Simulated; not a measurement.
# The GaAs/InP superlattice along [001]: levels across the interface, part 4 of 4

Wanted: how the levels line up in the GaAs/InP superlattice along [001]. Spin–orbit coupling is left out of the bands throughout.

DFT, LDA, plane-wave PAW, default files, scalar-relativistic.

So far, gap on the k-mesh (eV): step 3 (layer-resolved bands, DOS and potential) 0.356.

### Step 5. An end member: InP

System of this step: InP. It takes space group I-4m2 (No. 119, tetragonal). The conventional cell has a = 4.071 Å, b = 4.071 Å, c = 5.975 Å, α = 90.00°, β = 90.00°, γ = 90.00°. Nearest to In lie 4 P at 2.52 Å. Nearest to P lie 4 In at 2.52 Å. Farther neighbours are not listed.

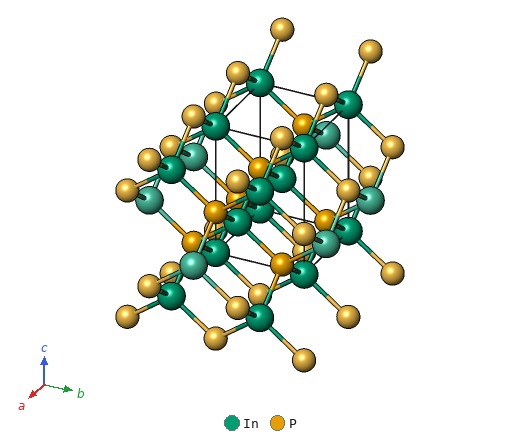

The cell of this step (indium teal, phosphorus orange). 2×1×1 cells are drawn. Some periodic images of atoms are drawn too.

The pure end member fixes one end of the scale.

File input.yaml:

```yaml
crystal:
  lattice:
    - [4.0710612267, 0.0, 0.0]
    - [0.0, 4.0710612267, 0.0]
    - [0.0, 0.0, 5.975015]
  atoms:
    - { symbol: In, position: [0.0, 0.0, 0.0] }
    - { symbol: P, position: [0.5, 0.0, 0.25] }
    - { symbol: In, position: [0.5, 0.5, 0.5] }
    - { symbol: P, position: [0.0, 0.5, 0.75] }
kpoints:
  mp_grid: { grid: [8, 8, 6] }
scf:
  occupations: { method: fermi_dirac, width: 0.02 }
  n_extra_bands: 8
hamiltonian:
  xc: lda
  pseudopotentials: { kind: paw }
output:
  forces: true
  stress: true
  write_potential: true
  volumetric_format: []
  dos:
    projected: true
    de: 0.05
    e_range: [-30, 12]
    nscf_kmesh: { grid: [12, 12, 8] }
```

Started as:

```console
dft run input.yaml --threads 4 --pin off --max-ram 10240MiB --backend cpu --events-out ev --progress --plain --runs-dir out
```

Numbers of over 12 decimals in the logs are rounded to 6 here.

Output:

```text
[...]
Crystal: 4 atoms, lattice volume = 99.027 Å³
Basis set: ecut = 420 eV, 1923 PW (Γ)
Bands: 26, of which v1, the nominal top of the filled ones, is band 18 counted from 1 (17 counted from 0)
Symmetry: 16 space group operations
[...]
k-points: 60 of 384 (time reversal used)
[...]
SCF iter   1: F=—  HF=-12367.114841 eV  |F-HF|=—  |Δ(HF+E_count)|=         —  Δρ=8.44e-3  dr2=7.22e-2  ethr=1.77e-3  ⟨swp⟩=8.0  Hψ=8897  notcnv=0  defer=2
[...]
SCF iter   6: F=-12367.091012 eV  HF=-12367.091012 eV  |F-HF|=4.10e-8  |Δ(HF+E_count)|=   7.56e-7  Δρ=9.46e-6  dr2=8.78e-8  ethr=2.78e-10  ⟨swp⟩=14.5  Hψ=12339  notcnv=0
SCF 1 converged in 6 iterations: F = -12367.091012 eV  dr2 = 8.78e-8
[...]
SCF converged after 6 iterations
Free energy (F): -12367.091012 eV
[...]
Internal energy: -12367.091012 eV  (E = F + TS)
E sigma→0 (E₀):  -12367.091012 eV
Entropy (-TS):   -0.000000 eV (-0.000 meV/atom)
Fermi energy:    7.274627 eV
[...]
--- Stress (GPa, compression-positive) ---
        0.479472       0.000000      -0.000000
        0.000000       0.479472      -0.000000
       -0.000000      -0.000000      -1.303463
  P = ⅓ Tr σ = -0.1148 GPa (-1.148 kbar)
--- Band table (eV; the first three rows and the last of 60) ---
  k-point 0: bands = [... 14 lower, 4.6859, 6.8237, 7.0155, 7.0155, 7.5167, 8.6712, 9.2940, 10.8985, ... 4 higher]
  k-point 1: bands = [... 14 lower, 4.7926, 5.8567, 6.7538, 6.7538, 8.4525, 8.7439, 9.4345, 10.6430, ... 4 higher]
  k-point 2: bands = [... 14 lower, 5.1038, 5.1038, 6.1851, 6.1851, 8.9851, 9.4920, 9.7722, 10.0130, ... 4 higher]
  k-point 59: bands = [... 14 lower, 3.8799, 3.8799, 3.9081, 3.9081, 10.9806, 10.9806, 11.0790, 11.0790, ... 4 higher]
```

Run time: 6.1 s. Hardware: 4 threads of Intel Xeon Platinum 8488C (Sapphire Rapids), shared host; peak memory 0.53 GiB.

This step gave:

- free energy: -12367.0910 eV
- Fermi energy: 7.275 eV
- pressure: -0.1148 GPa
- gap on the k-mesh: 0.5012 eV
- zero of energy: valence-band maximum
- share of occupied states in no projected shell: 0.0022 of the occupied states in the window

The DOS has structure finer than the step of the table below, so its rows give means over 2 eV, whole bins alone (the curve runs from -16.0 to 5.14 eV). Peaks (eV: height): total -14.2: 71.9; P 3p -5.8: 2.97, -2.0: 2.37, 2.5: 0.997, 4.2: 1.10; In 5p -9.4: 0.901, -3.3: 0.989, 2.5: 1.24, 4.2: 2.18; P 3s -14.5: 0.974, -9.4: 2.02, 2.4: 0.554; In 5s -9.9: 0.362, -5.8: 2.71, 2.5: 0.949.

Table of DOS by E, zero at the valence-band maximum; means over each step; values in states/eV/cell:

```
E (eV)  total     P 3p   In 5p     P 3s    In 5s    In 4d
   -14  10.00   0.0623  0.0207   0.0930  0.00451     9.81
   -12  0.172  0.00432  0.0254   0.0854   0.0527  0.00331
   -10   1.83   0.0436   0.449     1.02    0.213   0.0988
    -8      0        0       0        0        0        0
    -6   1.32    0.610   0.110   0.0655    0.519  0.00768
    -4   1.13    0.600   0.255   0.0862    0.167   0.0121
    -2   3.08     2.10   0.795   0.0504   0.0864   0.0320
     0  0.475    0.383  0.0742  0.00310  0.00484  0.00773
     2   1.88    0.425   0.562    0.282    0.430  0.00622
     4   2.61    0.649    1.14    0.112    0.286  0.00628
```

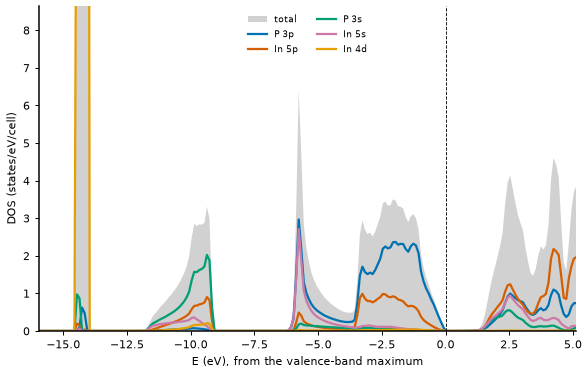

DOS against E. The peaks of deep states run off the scale.

From the valence-band maximum. Table of planar mean, electrostatic potential by z:

```
z (Å)  planar mean, electrostatic potential (eV)
 0.00                                      -4.89
 0.30                                      -4.30
 0.75                                      -2.28
 1.05                                      -3.12
 1.34                                      -4.75
 1.64                                      -4.75
 2.09                                      -2.37
 2.39                                      -2.82
 2.69                                      -4.30
 3.14                                      -4.74
 3.44                                      -3.62
 3.73                                      -2.28
 4.18                                      -4.08
 4.48                                      -4.99
 4.78                                      -4.08
 5.08                                      -2.37
 5.53                                      -3.62
 5.83                                      -4.74
```

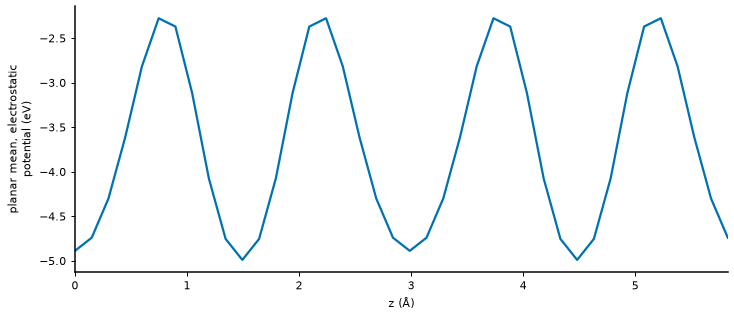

Planar mean, electrostatic potential against z.

The spectra weight each projected shell by its atomic cross section (Dirac–Hartree–Slater) and angular factor, for linear light with the analyser at 30° from the polarisation. Broadening, on top of any smearing of the DOS itself: a Gaussian of 0.45 eV and a Lorentzian of 0.1 eV plus 0.08 times the binding energy (full widths), Fermi edge at 300 K. Curves are cut 10 eV under the photon energy, above any shell that the free atom's threshold puts out of reach, or at the lower edge of the window: 11.2 eV at 21.2 eV, 16 eV at 40.8 eV, 16 eV at 1486.7 eV and 16 eV at 8047.8 eV. Dipole terms alone, which is rough above 3 keV; no background, satellites or final-state effects.

Share of each shell in the spectrum's area (%), by photon energy:

```
shell  21.2 eV  40.8 eV  1486.7 eV  8047.8 eV
In 5s      0.1      0.3        1.9       15.2
In 5p     29.6      0.5        1.4        5.4
In 4d      0.0     94.7       91.2       67.3
 P 3s      4.6      2.2        3.9       11.3
 P 3p     65.6      2.4        1.7        0.8
```

### Step 6. Outcome

In words: No offset is given: the route used here needs clear gaps, and this functional, which underestimates gaps, leaves none in GaAs. A full set of core levels wasn't obtained in this session. At 21.2 eV the valence spectrum has its highest listed peaks within 10.8 eV at 2.2 eV (As 4p) and 6.2 eV (As 4p). At 1486.7 eV the valence spectrum has its highest listed peaks within 13 eV at 2.3 eV (mixed, As 4p leading), 6.1 eV (mixed, Ga 4s leading) and 10.6 eV (mixed, As 4s leading), and the deeper In 4d line at 14.4 eV is higher still (without the spin–orbit splitting that a measurement shows). The shell named is the one with most of the intensity, cross sections included, not always the one with most states there. In the main run, from 1486.7 eV towards hard X-rays the As 4s share grows by 14 points, as its cross section falls more slowly with photon energy than those of the shells it gains on. Semilocal functionals put filled localised shells such as Ga 3d too near the top of the filled states. Spin–orbit coupling is left out, which matters for the heavy atoms here.

[Logs are printed without paths, hosts, clocks, repeated set-up lines and the standing remarks that a program may print on its own settings, such as how far it seeks lower states.]

[Hosts, paths, dates, database ids (printed as entryN), source tags and the programs' standing remarks are cut or masked in the printed files.]

[Maps of the electrostatic potential energy from the program leave out the sawtooth potential of an applied field or a dipole correction, so their vacuum need not be flat; work functions include it.]
